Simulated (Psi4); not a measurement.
**CISD/6-31G(d,p) (density fitting, Cartesian functions) run of HNC (hydrogen isocyanide)**

Aim: the vertical singlet–triplet gap of HNC (hydrogen isocyanide) at CISD/6-31G** (density fitting, Cartesian functions), from 2 runs. 

The calculation is run with Psi4 1.11.

**Experimental background.**

For gaseous hydrogen isocyanide in its ground vibrational state, the rotational constant B of HN¹³C is 43545.6000 ± 0.0047 MHz (one standard deviation), from a fit that combines the J = 1–0 frequency observed in the dark cloud LDN 1512 with laboratory data [1]. Hyperfine structure in the same astronomical transition gives ¹⁴N quadrupole couplings eQq of 272.5 ± 5.1 kHz for HN¹³C, with the other hyperfine parameters held fixed, and 288.2 ± 7.1 kHz for DNC [1]. An earlier laboratory value for HNC, quoted in the same paper, is 264.5 ± 4.6 kHz, which agrees with that for HN¹³C within the uncertainties [1]. Deuteration alters the zero-point averaging, which may explain part of the higher DNC value. The deuterium coupling in DNC is 265.9 ± 8.3 kHz [1].

A weak emission band near 3650 cm⁻¹, recovered by spectral reconstruction after photolysis of methyl cyanoformate at 193 nm, is tentatively assigned to the N–H stretch [2]. Anharmonicity places this fundamental roughly 170 cm⁻¹ below the harmonic wavenumber. The N–C stretch lies at 2027.6 cm⁻¹ in solid argon at 5 K, with a matrix-site variant at 2023.5 cm⁻¹ that weakens on annealing [4]. Circumstellar HNC around V4334 Sgr absorbs at 21.61 µm [3], a position that matches the bending fundamental, near 460 cm⁻¹.

Sources

[1] "Hyperfine structure in the J = 1-0 transitions of DCO+, DNC, and HN13C: astronomical observations and quantum-chemical calculations" (2009, arXiv:0909.0390)
[2] "Predissociation of methyl cyanoformate: The HCN and HNC channels" (2016, arXiv:1606.06230)
[3] "The infrared view of dust and molecules around V4334 Sgr (Sakurai's Object): a 20-year retrospective" (2020, arXiv:2002.00907)
[4] "Cyanides, Isocyanides, and Hydrides of Zn, Cd and Hg from Metal Atom and HCN Reactions: Matrix Infrared Spectra and Electronic Structure Calculations" (2021, doi:10.1002/cphc.202100011)

The runs below aren't set against these values.

**1. The system as given**

The species is HNC (3 atoms), meant as a singlet with charge 0. As SMILES, `[C-]#[NH+]`. The coordinates come from a GFN2-xTB relaxation.

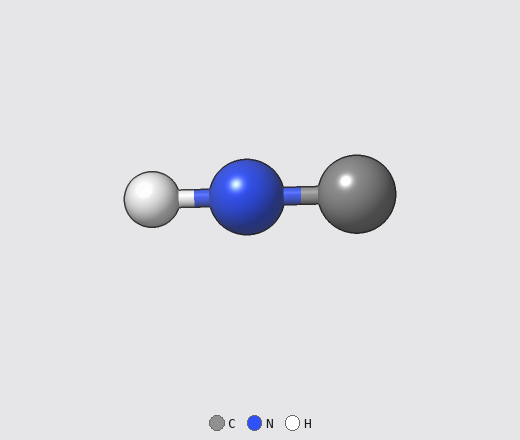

The structure, seen from a chosen angle (carbon grey, nitrogen blue, hydrogen white).

**2. The energy at CISD/6-31G(d,p) (density fitting, Cartesian functions)**

Contents of chn.json:

```json
{
 "schema_name": "qcschema_input",
 "schema_version": 1,
 "molecule": {
  "schema_name": "qcschema_molecule",
  "schema_version": 2,
  "symbols": ["C", "N", "H"],
  "geometry": [-1.17489942, 1.6649432, -0.45517833, 0.05722091, -0.08021887, 0.02224208, 1.11767852, -1.58472433, 0.43293626],
  "molecular_charge": 0,
  "molecular_multiplicity": 1,
  "fix_symmetry": "c1",
  "fix_com": true,
  "fix_orientation": true
 },
 "driver": "energy",
 "model": {
  "method": "cisd",
  "basis": "6-31G**"
 },
 "keywords": {
  "scf_type": "df"
 }
}
```

Launch:

```
$ psi4 --qcschema chn.json -n 1 --memory 1600MB
```

stdout:

```text
[...]
  Running in c1 symmetry.
[...]
  Nuclear repulsion =   24.371096260615676
[...]
  Multiplicity = 1
[...]
  Nalpha       = 7
  Nbeta        = 7
[...]
    Number of basis functions: 35
[...]
   @DF-RHF iter   1:   -92.83949881655822   -7.93286e-01   5.68097e-03 DIIS/ADIIS
[...]
   @DF-RHF iter  10:   -92.85916623318539   -9.94760e-14   1.40601e-09 DIIS
[...]
    Orbital Energies [Eh]
    ---------------------
    Doubly Occupied:
       1A    -15.605726     2A    -11.285036     3A     -1.261789
       4A     -0.867586     5A     -0.514434     6A     -0.514434
       7A     -0.479035
[...]
  @DF-RHF Final Energy:   -92.85916623318539
   => Energetics <=
    Nuclear Repulsion Energy =             24.3710962606156762
    One-Electron Energy =                -173.4044465121822896
    Two-Electron Energy =                  56.1741840183812329
    Total Energy =                        -92.8591662331853911
[...]
 Multipole Moments:
 ------------------------------------------------------------------------------------
     Multipole            Electronic (a.u.)      Nuclear  (a.u.)        Total (a.u.)
 ------------------------------------------------------------------------------------
 L = 1.  Multiply by 2.5417464519 to convert [e a0] to [Debye]
 Dipole X            :          6.1568659           -5.5311716            0.6256943
 Dipole Y            :         -8.7307862            7.8434028           -0.8873835
 Dipole Z            :          2.3847843           -2.1424392            0.2423452
 Magnitude           :                                                    1.1125080
[...]
      * SCS-MP2 total energy:                  -93.135739215809
[...]
      * MP2 total energy:                      -93.140486241000
[...]
      * CISD total energy:                     -93.133858672607
[...]
```

The result, in JSON:

```text
{
 "driver": "energy",
 "model": {
  "method": "cisd",
  "basis": "6-31G**"
 },
 "success": true,
 "return_result": -93.13385867260727,
 "properties": {
  "calcinfo_nbasis": 35,
  "calcinfo_nmo": 35,
  "calcinfo_nalpha": 7,
  "calcinfo_nbeta": 7,
  "calcinfo_natom": 3,
  "nuclear_repulsion_energy": 24.371096260615676,
  "return_energy": -93.13385867260727,
  "scf_one_electron_energy": -173.4044465121823,
  "scf_two_electron_energy": 56.17418401838123,
  "scf_dipole_moment": [0.6256942966593888, -0.8873834552242936, 0.24234518951334794],
  "scf_total_energy": -92.85916623318539,
  "scf_iterations": 10,
  "mp2_same_spin_correlation_energy": -0.07039733856286266,
  "mp2_opposite_spin_correlation_energy": -0.21092266925211722,
  "mp2_singles_energy": 0.0,
  "mp2_doubles_energy": -0.2813200078149799,
  "mp2_correlation_energy": -0.2813200078149799,
  "mp2_total_energy": -93.14048624100037
 }
}
```

Run time: 2.3 s. Hardware: 1 thread of AMD EPYC 7B13 (Zen 3), shared host; peak memory 0.2 GiB.

**3. The triplet at the same level**

Contents of calc.dat:

```
memory 1600 mb

molecule geom {
  0 3
  C     -1.17489942     1.66494320    -0.45517833
  N      0.05722091    -0.08021887     0.02224208
  H      1.11767852    -1.58472433     0.43293626
  units au
  symmetry c1
  no_reorient
  no_com
}

set {
  basis     6-31G**
  reference rohf
  scf_type  df
}

energy("cisd")
```

Launch:

```
$ psi4 calc.dat calc.out -n 1
```

calc.out:

```text
[...]
  Running in c1 symmetry.
[...]
  Nuclear repulsion =   24.371096260615676
[...]
  Multiplicity = 3
[...]
  Nalpha       = 8
  Nbeta        = 6
[...]
    Number of basis functions: 35
[...]
   @DF-ROHF iter   1:   -92.61011459889194   -5.63901e-01   7.29335e-03 DIIS
[...]
   @DF-ROHF iter  12:   -92.65683622811247   -4.26326e-13   2.75737e-09 DIIS
[...]
    Orbital Energies [Eh]
    ---------------------
    Doubly Occupied:
       1A    -15.561698     2A    -11.298808     3A     -1.219299
       4A     -0.820438     5A     -0.508276     6A     -0.482237
    Singly Occupied:
       7A     -0.298304     8A      0.030621
[...]
  @DF-ROHF Final Energy:   -92.65683622811247
[...]
 Multipole Moments:
 ------------------------------------------------------------------------------------
     Multipole            Electronic (a.u.)      Nuclear  (a.u.)        Total (a.u.)
 ------------------------------------------------------------------------------------
 L = 1.  Multiply by 2.5417464519 to convert [e a0] to [Debye]
 Dipole X            :          5.6953724           -5.5311716            0.1642007
 Dipole Y            :         -8.0771396            7.8434028           -0.2337368
 Dipole Z            :          2.2059647           -2.1424392            0.0635256
 Magnitude           :                                                    0.2926265
[...]
Warning: iopen=0,opentype!=closed. Making iopen=1
[...]
   ==> Energetics <==
    SCF energy =          -92.656836228112468
    Total CI energy =     -92.912853408746415
[...]
```

It took 82 s on 1 thread of AMD EPYC 7B13 (Zen 3), shared host; peak memory 0.24 GiB.

**4. What came out**

At CISD/6-31G** (density fitting, Cartesian functions):

| quantity | value |
| --- | --- |
| singlet: total energy | -93.13386 Eh |
| singlet: HOMO energy (Hartree–Fock orbitals) | -13.04 eV |
| singlet: LUMO energy (Hartree–Fock orbitals) | 5.63 eV |
| singlet: HOMO–LUMO gap (Hartree–Fock orbitals) | 18.66 eV |
| singlet: correlation energy | -274.7 mEh |
| triplet: total energy | -92.91285 Eh |
| triplet: correlation energy | -256.0 mEh |
| vertical energy of the triplet above the singlet | 6.014 eV |

What this shows: At this shape the triplet lies 6.01 eV (139 kcal/mol) above the singlet.
